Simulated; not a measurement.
# AlGa$_{3}$N$_{4}$: single-point calculation

- system: AlGa$_{3}$N$_{4}$ (Pm, 8 atoms in the cell)
- method: DFT PBE, scalar-relativistic, plane waves, PAW, no spin polarisation

The structure derives from a Materials Project entry. It belongs to a series of runs on one base structure; here: band edges sought over the zone. Figures and captions count atoms from 1; the log counts them from 0 in places.

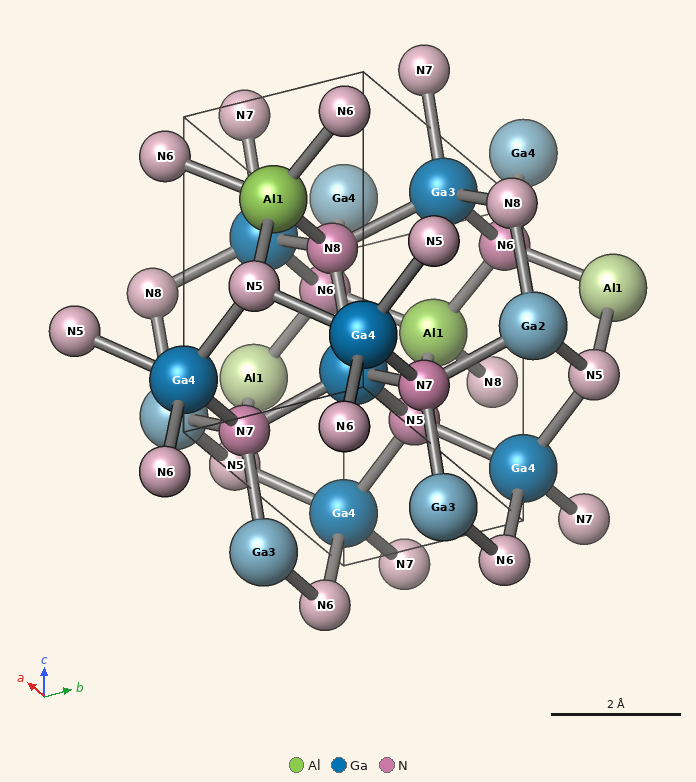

Fig. 1: The structure (ball-and-stick view of the cell of the calculation, seen at an oblique angle; neighbours outside the cell are drawn fainter; atoms are numbered from 1 in the order of the input). An atom can appear more than once, as a periodic image. Near neighbours in the periodic cell (some may lie outside the picture): Al has 4 N at 1.91 to 1.92 Å; Ga has 4 N at 1.96 to 1.99 Å; N has 1 Al at 1.91 Å and 3 Ga at 1.96 to 1.97 Å; N has 2 Al at 1.92 Å and 2 Ga at 1.98 to 1.99 Å; N has 4 Ga at 1.96 to 1.97 Å.

**Input**
```yaml
crystal:
  lattice:
    - [5.1935949365, 0.0, -0.00012838]
    - [0.0, 3.1954201374, 0.0]
    - [-0.0038890115, 0.0, 5.5321586745]
  atoms:
    - { symbol: Al, position: [0.0005224623, 0.5, 0.6673119604] }
    - { symbol: Ga, position: [0.4991303624, 0.5, 0.3351907145] }
    - { symbol: Ga, position: [0.4991927331, 0.0, 0.8312983414] }
    - { symbol: Ga, position: [0.9998066578, 0.0, 0.1662298091] }
    - { symbol: "N", position: [0.1193080173, 0.5, 0.3411965508] }
    - { symbol: "N", position: [0.1169919225, 0.0, 0.8253068738] }
    - { symbol: "N", position: [0.6201889502, 0.0, 0.1661594762] }
    - { symbol: "N", position: [0.6324589044, 0.5, 0.6673072738] }
basis:
  ecutwfc: 420
  xc_grid: 2
kpoints:
  mp_grid: { grid: [6, 8, 6] }
  band_path: { path: [VBM, CBM], npoints: 2 }
hamiltonian:
  xc: pbe
scf:
  occupations: { method: gaussian, width: 0.01 }
output:
  forces: true
  stress: true
  eigenvalues: true
```

Machine: 4 threads of AMD EPYC (Zen 3), 24 GiB of memory available, shared host.

Run as:
```bash
dft run input.yaml --threads 4 --pin off --max-ram 10240MiB --backend cpu --events-out ev --progress --plain --runs-dir out
```

**What the program printed**
```
Engine: dft, x86_64-unknown-linux-gnu
Pseudopotentials: kind: paw
Pseudopotential: Al, paw, valence charge 3, recommended cutoff 420 eV (normal), Al.paw
Pseudopotential: Ga, paw, valence charge 13, recommended cutoff 420 eV (normal), Ga.paw
Pseudopotential: N, paw, valence charge 5, recommended cutoff 420 eV (normal), N.paw
Functional definition: PBE
  parameter kappa = 0.804
  parameter beta = 0.06672455060314922
  exchange = pbe_x(kappa = kappa, mu = beta*pi^2/3)
  correlation = pbe_c(beta = beta)
Crystal: 8 atoms, lattice volume = 91.810 Å³
Basis set: ecut = 420 eV, 1821 PW (Γ), exchange–correlation on 72×48×80 points (8 copies of the dense FFT grid, shifted against one another)
Bands: 39, of which v1, the nominal top of the filled ones, is band 31 counted from 1 (30 counted from 0)
Symmetry: 2 space group operations
Space group: Pm (ITA 6), of the structure as read, at distance tolerance 4.5e-5 Å
k-points: 100 of 288 (time reversal used)
Non-local potential: Al, projectors of the file, l = 0: 2, l = 1: 2, l = 2: 1
Non-local potential: Ga, projectors of the file, l = 0: 2, l = 1: 2, l = 2: 3, l = 3: 1
Non-local potential: N, projectors of the file, l = 0: 2, l = 1: 2, l = 2: 1
PAW form: soft (Blöchl's): semilocal exchange-correlation on the pseudo side does not see the compensation charge
PAW one-centre angular grid: Al, 110 points (default); XC on 64 Gauss nodes
PAW one-centre angular grid: Ga, 590 points (default); XC on 64 Gauss nodes
PAW one-centre angular grid: N, 110 points (default); XC on 64 Gauss nodes
Initial density: superposition of atomic densities (neutral atoms: chi_scale 0, normalization atom), corrected by the library's trained network
Initial wavefunctions: pseudopotential atomic-orbital guess
Functional: x = pbe(κ = 0.804, μ = 0.2195149727645171), c = pbe(β = 0.06672455060314922)
SCF iter   1: F=—  HF=-13427.972644 eV  |F-HF|=—  |Δ(HF+E_count)|=         —  Δρ=1.32e-3  dr2=2.62e-3  ethr=1.77e-3  ⟨swp⟩=6.4  Hψ=15702  notcnv=0
preconditioner: auto → Resta (q_TF=auto, 2.555 Å⁻¹)  ε∞=4.6  [insulator: Δε(μ)=2.212 eV  Ē_g=16.027 eV  σ=0.010 eV  W_gap=1.00  n_scr=22 (ndim 8)  ℏωp=30.5 eV  f_vac=0.001  D(μ)=0.00/eV (n_scr^D=0)  ε∞_Penn≈4.6]
SCF iter   2: F=—  HF=-13427.972891 eV  |F-HF|=—  |Δ(HF+E_count)|=   2.48e-4  Δρ=6.52e-4  dr2=5.01e-4  ethr=4.22e-6  ⟨swp⟩=2.1  Hψ=8312  notcnv=0  defer=303
SCF iter   3: F=—  HF=-13427.973002 eV  |F-HF|=—  |Δ(HF+E_count)|=   1.11e-4  Δρ=2.80e-4  dr2=1.56e-4  ethr=8.08e-7  ⟨swp⟩=2.7  Hψ=6622  notcnv=0  defer=303
SCF iter   4: F=—  HF=-13427.973014 eV  |F-HF|=—  |Δ(HF+E_count)|=   1.13e-5  Δρ=8.10e-5  dr2=8.83e-6  ethr=2.52e-7  ⟨swp⟩=2.6  Hψ=6876  notcnv=0  defer=303
SCF iter   5: F=—  HF=-13427.972974 eV  |F-HF|=—  |Δ(HF+E_count)|=   3.96e-5  Δρ=5.11e-5  dr2=1.80e-6  ethr=1.42e-8  ⟨swp⟩=2.0  Hψ=6682  notcnv=0  defer=303
SCF iter   6: F=—  HF=-13427.972975 eV  |F-HF|=—  |Δ(HF+E_count)|=   5.96e-7  Δρ=1.69e-5  dr2=2.63e-7  ethr=2.90e-9  ⟨swp⟩=2.0  Hψ=6477  notcnv=0  defer=303
SCF iter   7: F=-13427.972975 eV  HF=-13427.972975 eV  |F-HF|=1.42e-8  |Δ(HF+E_count)|=   5.25e-8  Δρ=5.79e-6  dr2=2.54e-8  ethr=1.61e-10  ⟨swp⟩=8.6  Hψ=15764  notcnv=0
SCF 1 converged in 7 iterations: F = -13427.972975 eV  dr2 = 2.54e-8
  greatest PAW one-centre occupation: 0.995 electrons in one spin orbital (limit 2), on the Ga atom at site 3 (counted from 0), in its partial waves of l = 2
NSCF: frozen V_eff on 80 k-points
NSCF: frozen V_eff on 80 k-points
NSCF: frozen V_eff on 80 k-points
NSCF: frozen V_eff on 80 k-points
NSCF: frozen V_eff on 34 k-points
NSCF: frozen V_eff on 7 k-points
NSCF: frozen V_eff on 7 k-points
NSCF: frozen V_eff on 7 k-points
NSCF: frozen V_eff on 7 k-points
NSCF: frozen V_eff on 7 k-points
NSCF: frozen V_eff on 3 k-points
SCF converged after 7 iterations
Free energy (F): -13427.972975 eV
Harris-Foulkes:  -13427.972975 eV  (|F-HF|=1.42e-8)
Internal energy: -13427.972975 eV  (E = F + TS)
E sigma→0 (E₀):  -13427.972975 eV
Fermi energy:    9.844793 eV
--- Per-component energies (eV) ---
  E_band       = -32.779357
  E_kinetic    = 896.797629
  E_local      = -6670.485566  (includes V_loc(G=0)·N_el)
  E_nonlocal   = 1478.321967
  E_hartree    = 3053.657493
  E_xc         = -486.794209
  E_vxc        = -508.500162  (∫ρ·V_xc dr)
  E_paw        = -6956.483289  (= ΣΔE_a)
  E_vpaw       = -1336.233150  (= ΣTr[D̂ρ^β])
  E_aug_tail   = 0.000274  (compensation charges beyond the density's cutoff)
  E_ewald      = -4742.987274
  E_smearing   = -0.000000  (= −TS)
  E_closure    = 0.000000  (closes the sum)
  Σ components = -13427.972975   (vs F -13427.972975, Δ=0.00e0)
--- Forces (eV/Å), atoms counted from 1 ---
  atom   1  Al    -0.00026026     0.00000000    -0.00007122
  atom   2  Ga     0.00008112     0.00000000     0.00020165
  atom   3  Ga    -0.00013743     0.00000000    -0.00013245
  atom   4  Ga     0.00012572     0.00000000     0.00005655
  atom   5  N     -0.00002109    -0.00000000    -0.00018549
  atom   6  N      0.00020666    -0.00000000     0.00017432
  atom   7  N     -0.00037357     0.00000000    -0.00007358
  atom   8  N      0.00036428     0.00000000     0.00004509
  max |Σ_I F_I| component: 1.49e-5 eV/Å
--- Stress (GPa, compression-positive) ---
        0.002976       0.000000       0.000195
        0.000000       0.002828       0.000000
        0.000229       0.000000       0.004634
  P = ⅓ Tr σ = 0.0035 GPa (0.035 kbar)
--- Band table (eV; the first three rows and the last of 100) ---
  k-point 0: bands = ["-6.8511", "-6.0463", "-5.8379", "-5.6013", "-4.5675", "-4.5659", "-4.5513", "-4.5137", "-4.4727", "-4.4309", "-4.4203", "-4.3887", "-4.3415", "-4.2921", "-4.2893", "-4.2408", "-3.3932", "-3.2710", "-2.7260", "2.0535", "2.6642", "3.8512", "4.8414", "6.2301", "6.6745", "7.6487", "7.7432", "7.9284", "8.6527", "8.7081", "8.7386", "10.9510", "13.2371", "13.9495", "14.4549", "15.0672", "17.5924", "18.2030", "18.7175"]
  k-point 1: bands = ["-6.7834", "-6.0634", "-5.8434", "-5.6099", "-4.5668", "-4.5590", "-4.5361", "-4.5090", "-4.4696", "-4.4318", "-4.4242", "-4.3883", "-4.3446", "-4.3013", "-4.2940", "-4.2449", "-3.6442", "-3.2153", "-2.6692", "2.1588", "2.8773", "4.0370", "4.6258", "6.3129", "6.9967", "7.2793", "7.5727", "7.9314", "8.1279", "8.6121", "8.6863", "11.4804", "13.6181", "13.9863", "14.5611", "15.1692", "17.4474", "17.9954", "18.4337"]
  k-point 2: bands = ["-6.6009", "-6.1500", "-5.8497", "-5.6273", "-4.5622", "-4.5475", "-4.4915", "-4.4912", "-4.4623", "-4.4369", "-4.4263", "-4.3854", "-4.3533", "-4.3205", "-4.3062", "-4.2507", "-4.0274", "-3.1099", "-2.6938", "2.4518", "3.2534", "4.0950", "4.9860", "6.2135", "6.5451", "7.0926", "7.2939", "7.5840", "8.0368", "8.4356", "8.5424", "12.4023", "13.8170", "14.3872", "14.8520", "15.6122", "16.9008", "17.5435", "17.8508"]
  k-point 99: bands = ["-6.0008", "-5.8463", "-5.7566", "-5.3909", "-4.5475", "-4.5224", "-4.4537", "-4.4508", "-4.4164", "-4.4057", "-4.3749", "-4.3377", "-4.3284", "-4.2610", "-4.2485", "-3.5018", "-3.0680", "-2.9793", "-2.8657", "2.2599", "2.3709", "2.4004", "3.0930", "6.7324", "6.8599", "6.9720", "6.9771", "7.0394", "7.0868", "7.1545", "7.1619", "13.0795", "13.1514", "13.2108", "13.6533", "15.8062", "16.4588", "16.6719", "17.6855"]
```

**Results in brief**

| quantity | value |
| --- | --- |
| outcome | converged |
| space group (tolerance 0.01 Å) | Pm (6) |
| electrons treated | 62 |
| free energy | −13427.9730 eV |
| Fermi energy | 9.845 eV |
| gap on the k-point mesh | 2.21 eV |
| gap on the band path | 2.21 eV |
| pressure | 0.00 GPa |
| largest force (length of the vector) | under 0.001 eV/Å |
| wall time | 19 s (CPU time 76 s) |
| peak memory | 0.61 GiB |
